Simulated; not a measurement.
# Ti2C: optical response, part 2 of 2

This session takes Ti2C and sets out to get the dielectric function, derive Seebeck coefficients and conductivity over τ and compute the clamped-ion elastic constants.

DFT LDA, scalar-relativistic, plane waves, PAW. Earlier steps stand in the parts before.

### 3 States by energy, for transport

Input file input.yaml:

```yaml
crystal:
  lattice:
    - [0.0, 4.2356758351, 4.2356758351]
    - [4.2356758351, 0.0, 4.2356758351]
    - [4.2356758351, 4.2356758351, 0.0]
  atoms:
    - { symbol: Ti, position: [0.8593181861, 0.3802272713, 0.3802272713] }
    - { symbol: Ti, position: [0.3802272713, 0.3802272713, 0.3802272713] }
    - { symbol: Ti, position: [0.3802272713, 0.3802272713, 0.8593181861] }
    - { symbol: Ti, position: [0.8697727287, 0.3906818139, 0.8697727287] }
    - { symbol: Ti, position: [0.8697727287, 0.8697727287, 0.8697727287] }
    - { symbol: Ti, position: [0.3906818139, 0.8697727287, 0.8697727287] }
    - { symbol: Ti, position: [0.8697727287, 0.8697727287, 0.3906818139] }
    - { symbol: Ti, position: [0.3802272713, 0.8593181861, 0.3802272713] }
    - { symbol: C, position: [0.625, 0.625, 0.625] }
    - { symbol: C, position: [0.125, 0.625, 0.625] }
    - { symbol: C, position: [0.625, 0.625, 0.125] }
    - { symbol: C, position: [0.625, 0.125, 0.625] }
basis:
  ecutwfc: 420
kpoints:
  mp_grid: { grid: [8, 8, 8] }
hamiltonian:
  xc: lda
scf:
  occupations: { method: fermi_dirac, width: 0.15 }
output:
  eigenvalues: true
  states_by_energy: {}
checkpoint:
  read: start.run
  write: ck
  compress: false
  write_wavefunctions: false
  write_every: 100000
```

On the command line:

```sh
$ dft run input.yaml --threads 4 --pin off --max-ram 12288MiB --backend cpu --events-out ev --progress --plain --runs-dir out
```

The log of the run:

```text
Warning: RAYON_NUM_THREADS=4 ignored (pool sized by the plan → 4); use --threads N
band count auto-derived: 70 (N_el = 112.0; filled up to band 56; 68 by the electrons, moments and atoms)
Engine: dft, x86_64-unknown-linux-gnu
Pseudopotentials: kind: paw
Pseudopotential: Ti, paw, valence charge 12, recommended cutoff 420 eV (normal), Ti.paw
Pseudopotential: C, paw, valence charge 4, recommended cutoff 420 eV (normal), C.paw
Functional definition: SPW92
  exchange = slater_x
  correlation = pw_c
Crystal: 12 atoms, lattice volume = 151.984 Å³
Basis set: ecut = 420 eV, 2975 PW (Γ)
Bands: 70, of which v1, the nominal top of the filled ones, is band 56 counted from 1 (55 counted from 0)
Symmetry: 48 space group operations
Space group: Fd-3m (ITA 227), of the structure as read, at distance tolerance 5.3e-5 Å
k-points: 29 of 512
Non-local potential: Ti, projectors of the file, l = 0: 3, l = 1: 2, l = 2: 3, l = 3: 1
Non-local potential: C, projectors of the file, l = 0: 2, l = 1: 2, l = 2: 1
PAW form: soft (Blöchl's): semilocal exchange-correlation on the pseudo side does not see the compensation charge
PAW frozen core: Ti, regenerated for the run's functional, and the local potential with it (the file was generated under x = pbe(κ = 0.804, μ = 0.2195149727645171), c = pbe(β = 0.06672455060314922))
PAW frozen core: C, regenerated for the run's functional, and the local potential with it (the file was generated under x = pbe(κ = 0.804, μ = 0.2195149727645171), c = pbe(β = 0.06672455060314922))
PAW one-centre angular grid: Ti, 590 points (default); XC on 64 Gauss nodes
PAW one-centre angular grid: C, 110 points (default); XC on 64 Gauss nodes
Initial density: read from a saved state, or passed on in memory by an earlier SCF of this step, an earlier step, the calling program or the single point that the run made first
Initial wavefunctions: pseudopotential atomic-orbital guess
Functional: x = slater, c = lda
iter 1 solved again at ethr=1.77e-7 eV; its pass at ethr=3.10e-3 eV (dr2=1.98e-4 eV) is discarded
SCF iter   1: F=—  HF=-20583.249098 eV  |F-HF|=—  |Δ(HF+E_count)|=         —  Δρ=6.22e-7  dr2=6.51e-10  ethr=1.77e-7  ⟨swp⟩=3.1  Hψ=12368  notcnv=0
eigensolver tolerance schedule: the retry pair's looser diagonalisation over-reported the residual by 304433.30 of it (diagonalisation noise at an unbounded share of the residual, at the tolerance the schedule requests for it); recorded, not acted on — ethr = c·dr2/N_el stays at c = 1.0e-1
preconditioner: auto → Kerker (q_TF=auto, 2.593 Å⁻¹)  [metal: Δε(μ)=0.051 eV  Ē_g=5.275 eV  σ=0.150 eV  W_gap=0.08  n_scr=58 (ndim 8)  ℏωp=20.9 eV  f_vac=0.000  D(μ)=6.07/eV (n_scr^D=58)]
SCF iter   2: F=—  HF=-20583.249204 eV  |F-HF|=—  |Δ(HF+E_count)|=   1.06e-4  Δρ=3.82e-7  dr2=2.29e-10  ethr=1.00e-12  ⟨swp⟩=4.7  Hψ=8268  notcnv=0
iter 3 did not close the SCF: its close was put off for the readings that it lacked (scf_convergence_deferred on its scf_iter line)
SCF iter   3: F=-20583.249204 eV  HF=-20583.249204 eV  |F-HF|=4.73e-11  |Δ(HF+E_count)|=  3.64e-11  Δρ=2.01e-7  dr2=6.01e-11  ethr=1.00e-12  ⟨swp⟩=1.0  Hψ=2030  notcnv=0
iter 4 did not close the SCF: its close was put off for the readings that it lacked (scf_convergence_deferred on its scf_iter line)
SCF iter   4: F=-20583.249204 eV  HF=-20583.249204 eV  |F-HF|=2.55e-11  |Δ(HF+E_count)|=  1.82e-11  Δρ=1.38e-7  dr2=2.97e-11  ethr=1.00e-12  ⟨swp⟩=1.0  Hψ=2030  notcnv=0
iter 5 did not close the SCF: its close was put off for the readings that it lacked (scf_convergence_deferred on its scf_iter line)
SCF iter   5: F=-20583.249204 eV  HF=-20583.249204 eV  |F-HF|=1.46e-11  |Δ(HF+E_count)|=  3.64e-12  Δρ=6.27e-8  dr2=7.19e-12  ethr=1.00e-12  ⟨swp⟩=1.0  Hψ=2030  notcnv=0
iter 6 did not close the SCF: its close was put off for the readings that it lacked (scf_convergence_deferred on its scf_iter line)
SCF iter   6: F=-20583.249204 eV  HF=-20583.249204 eV  |F-HF|=3.64e-12  |Δ(HF+E_count)|=  3.64e-12  Δρ=7.50e-8  dr2=9.16e-12  ethr=1.00e-12  ⟨swp⟩=1.0  Hψ=2030  notcnv=0
SCF iter   7: F=-20583.249204 eV  HF=-20583.249204 eV  |F-HF|=7.28e-12  |Δ(HF+E_count)|=  3.64e-12  Δρ=5.26e-8  dr2=4.81e-12  ethr=1.00e-12  ⟨swp⟩=1.0  Hψ=4176  notcnv=0
SCF 1 converged in 7 iterations: F = -20583.249204 eV  dr2 = 4.81e-12
NSCF: frozen V_eff on 8 k-points
SCF converged after 7 iterations
Free energy (F): -20583.249204 eV
Harris-Foulkes:  -20583.249204 eV  (|F-HF|=7.28e-12)
Internal energy: -20582.766589 eV  (E = F + TS)
E sigma→0 (E₀):  -20583.007897 eV
Entropy (-TS):   -0.482615 eV (-40.218 meV/atom)
Fermi energy:    13.544642 eV
--- Per-component energies (eV) ---
  E_band       = -1116.074171
  E_kinetic    = 2554.837001
  E_local      = -7016.910976  (includes V_loc(G=0)·N_el)
  E_nonlocal   = 196.673588
  E_hartree    = 2885.719312
  E_xc         = -975.765970
  E_vxc        = -1225.642515  (∫ρ·V_xc dr)
  E_paw        = -8354.427815  (= ΣΔE_a)
  E_vpaw       = -1396.470745  (= ΣTr[D̂ρ^β])
  E_aug_tail   = 0.000763  (compensation charges beyond the density's cutoff)
  E_ewald      = -9875.751425
  E_core_change = 2.858933  (= ΣΔE_core)
  E_smearing   = -0.482615  (= −TS)
  E_closure    = 0.000000  (closes the sum)
  Σ components = -20583.249204   (vs F -20583.249204, Δ=0.00e0)
--- Band table (eV; the first three rows and the last of 29) ---
  k-point 0: bands = ["-42.4445", "-42.3466", "-42.3370", "-42.3370", "-42.3370", "-42.3047", "-42.3047", "-42.3047", "-19.3581", "-19.3291", "-19.3291", "-19.3291", "-19.3012", "-19.2549", "-19.2549", "-18.9414", "-18.9414", "-18.9414", "-18.9096", "-18.9096", "-18.9096", "-18.7840", "-18.7840", "-18.7840", "-18.7816", "-18.7816", "-18.7666", "-18.7666", "-18.7666", "-18.7118", "-18.7118", "-18.7118", "2.2673", "3.8063", "3.8063", "3.8063", "8.2781", "8.5266", "8.5266", "8.5266", "10.3009", "10.3009", "11.0269", "11.0269", "11.0269", "11.0906", "11.0906", "11.0906", "11.5585", "11.7777", "11.8353", "11.8353", "12.8845", "12.8845", "12.8845", "13.9038", "14.2567", "14.2567", "14.2567", "14.8062", "14.8062", "15.5846", "15.5846", "16.3732", "16.3732", "16.3732", "16.6238", "16.6238", "16.6238", "16.6639"]
  k-point 1: bands = ["-42.4410", "-42.3480", "-42.3388", "-42.3358", "-42.3358", "-42.3060", "-42.3060", "-42.3052", "-19.3473", "-19.3197", "-19.3197", "-19.3131", "-19.2893", "-19.2440", "-19.2440", "-18.9497", "-18.9417", "-18.9417", "-18.9138", "-18.9138", "-18.9046", "-18.7965", "-18.7900", "-18.7900", "-18.7877", "-18.7877", "-18.7717", "-18.7696", "-18.7696", "-18.7325", "-18.7138", "-18.7138", "2.3234", "3.7690", "3.8088", "3.8088", "8.3480", "8.5118", "8.6076", "8.6076", "10.2917", "10.2917", "10.7481", "10.9643", "10.9643", "11.0562", "11.0562", "11.1214", "11.7066", "11.9317", "11.9683", "11.9683", "12.8556", "12.8753", "12.8753", "13.8122", "14.1957", "14.2926", "14.2926", "14.7108", "14.7108", "15.5044", "15.5044", "16.1216", "16.1216", "16.3289", "16.3313", "16.5574", "16.5574", "16.6263"]
  k-point 2: bands = ["-42.4310", "-42.3564", "-42.3392", "-42.3323", "-42.3323", "-42.3095", "-42.3095", "-42.3066", "-19.3205", "-19.2947", "-19.2947", "-19.2815", "-19.2427", "-19.2160", "-19.2160", "-18.9718", "-18.9518", "-18.9518", "-18.9144", "-18.9144", "-18.8906", "-18.8326", "-18.8221", "-18.8221", "-18.8001", "-18.8001", "-18.7865", "-18.7860", "-18.7652", "-18.7652", "-18.7198", "-18.7198", "2.4767", "3.6608", "3.8149", "3.8149", "8.4755", "8.5467", "8.8343", "8.8343", "10.2607", "10.2607", "10.3009", "10.7191", "10.7191", "11.1023", "11.1023", "11.1995", "11.8743", "12.2444", "12.2444", "12.2520", "12.7883", "12.8518", "12.8518", "13.5915", "14.0464", "14.3716", "14.3716", "14.5110", "14.5110", "15.3286", "15.3286", "15.6674", "15.6674", "15.8751", "16.2223", "16.3507", "16.3507", "16.4702"]
  k-point 28: bands = ["-42.3824", "-42.3824", "-42.3486", "-42.3486", "-42.3166", "-42.3166", "-42.3112", "-42.3112", "-19.2186", "-19.2186", "-19.1864", "-19.1864", "-19.0857", "-19.0857", "-19.0757", "-19.0757", "-19.0471", "-19.0471", "-19.0103", "-19.0103", "-18.8729", "-18.8729", "-18.8527", "-18.8527", "-18.8342", "-18.8342", "-18.8296", "-18.8296", "-18.7781", "-18.7781", "-18.7662", "-18.7662", "3.1462", "3.1462", "3.7990", "3.7990", "9.0634", "9.0634", "9.3832", "9.3832", "10.0512", "10.0512", "10.1030", "10.1030", "10.7435", "10.7435", "10.9291", "10.9291", "12.2138", "12.2138", "12.4521", "12.4521", "13.1719", "13.1719", "13.1725", "13.1725", "13.7159", "13.7159", "13.8338", "13.8338", "14.4759", "14.4759", "15.0254", "15.0254", "15.2958", "15.2958", "15.6625", "15.6625", "16.4218", "16.4218"]
```

It took 13 min on 4 threads of Oxide Virtual Turin-like (Zen 5), shared host; peak memory 1.8 GiB.

From states_by_energy.tsv, Boltzmann transport with a constant relaxation time and rigid bands; the chemical potential follows from the electron count.

```tsv
T (K)	S xx, yy, zz (μV/K)	σ/τ xx, yy, zz (10²⁰/(Ω·m·s))	plasma energy (eV)
300	5.3, 5.3, 5.3	1.6, 1.6, 1.6	2.83, 2.83, 2.83
600	12.5, 12.5, 12.5	1.6, 1.6, 1.6	2.76, 2.76, 2.76
900	16.6, 16.6, 16.6	1.5, 1.5, 1.5	2.71, 2.71, 2.71
```

### 4 Elastic constants, atoms clamped

Changes to input.yaml since step 3:

```diff
@@ -27,9 +27,8 @@
 output:
+  forces: true
+  stress: true
   eigenvalues: true
-  states_by_energy: {}
-checkpoint:
-  read: start.run
-  write: ck
-  compress: false
-  write_wavefunctions: false
-  write_every: 100000
+elastic:
+  mode: clamped_ion
+  amplitude: 0.005
+  stencil: two_point
```

On the command line:

```sh
$ dft run input.yaml --threads 4 --pin off --max-ram 12288MiB --backend cpu --events-out ev --progress --plain --runs-dir out
```

The log of the run, shortened:

```text
Warning: RAYON_NUM_THREADS=4 ignored (pool sized by the plan → 4); use --threads N
band count auto-derived: 76 (N_el = 112.0; filled up to band 56; 68 by the electrons, moments and atoms)
[...]
[... 4 set-up lines as earlier in the session ...]
[...]
Crystal: 12 atoms, lattice volume = 151.984 Å³
Basis set: ecut = 420 eV, 2975 PW (Γ)
Bands: 76, of which v1, the nominal top of the filled ones, is band 56 counted from 1 (55 counted from 0)
[... 2 set-up lines as earlier in the session ...]
k-points: 29 of 512
[...]
SCF iter   1: F=—  HF=-20583.254493 eV  |F-HF|=—  |Δ(HF+E_count)|=         —  Δρ=6.56e-3  dr2=3.09e-2  ethr=1.77e-3  ⟨swp⟩=5.4  Hψ=8360  notcnv=0
[...]
  C* (energy form; C + prestress term) asymmetry max|C*_kj − C*_jk| = 2.842e-14 GPa — a small one proves nothing (zero by symmetry where the batch's group is 432, −43m or m−3m); a large one is finite-difference/SCF noise where every solve meets its electron count
  moduli (Voigt/Reuss/Hill, GPa): K = 204.22/204.22/204.22   G = 138.50/137.50/138.00   E = 337.90   ν = 0.224
  mechanically stable: yes (min eigenvalue of sym C = 128.74 GPa)
  strain η (Voigt 11):  stress-route row diagonal C_11 = 408.42 GPa, energy-path curvature d²(F+E_count+ΔE)/dδ²/Ω₀ = 408.39 GPa
         δ    σ_11 (GPa)             F (eV)   n_scf  n_hpsi   n_pw
    -5.000e-3      -2.0880      -20583.2443265      11   95207   2988
     5.000e-3       1.9962      -20583.2444564       8   71177   3004
  strain η (Voigt 23):  stress-route row diagonal C_44 = 128.74 GPa, energy-path curvature d²(F+E_count+ΔE)/dδ²/Ω₀ = 128.73 GPa
         δ    σ_23 (GPa)             F (eV)   n_scf  n_hpsi   n_pw
    -5.000e-3      -0.6437      -20583.2477005      10  135339   3000
     5.000e-3       0.6437      -20583.2477005       8  103368   3000
```

Wall time 47 s (4 threads of Oxide Virtual Turin-like (Zen 5), shared host); peak memory 1.3 GiB.

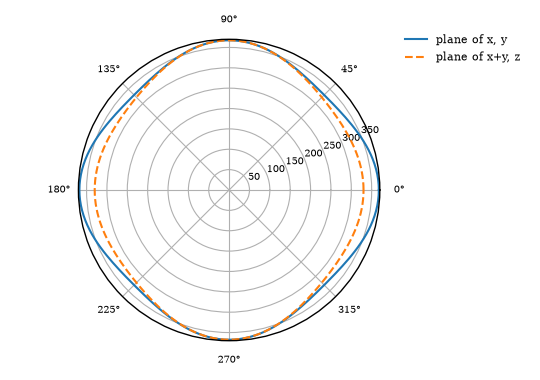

Young's modulus (GPa, as the radius) by direction in planes through the Cartesian axes; the angle runs from the first direction named to the second, and planes that repeat another are left out.

### 5 Summary of results

The summary covers parts 1 to 2.

```
                                     quantity                 value
          highest peak of ε₂ (x) above 0.3 eV        52.5 at 0.6 eV
                   reflectivity at 2.2 eV (x)                  0.49
plasma energy from the transport run at 300 K               2.83 eV
             states at the chemical potential  4.04 per eV per cell
                  C11, C12, C44 (clamped-ion)     408, 102, 129 GPa
                 B, G, E (Hill) (clamped-ion)     204, 138, 338 GPa
                  Poisson ratio (clamped-ion)                  0.22
```

ε₁ along x is negative up to 0.4 eV, where the metal reflects strongly; free carriers and interband transitions both shape it. The conductivity over τ is alike along the three axes. κe/(σT) is 2.26×10⁻⁸ W·Ω/K², against 2.44 for the Wiedemann–Franz law. Seebeck coefficients of a few μV/K are small differences, uncertain even in sign. With the atoms clamped, the diagonal constants are upper bounds for a structure at a true minimum. For a metal these values are sensitive to the k mesh.
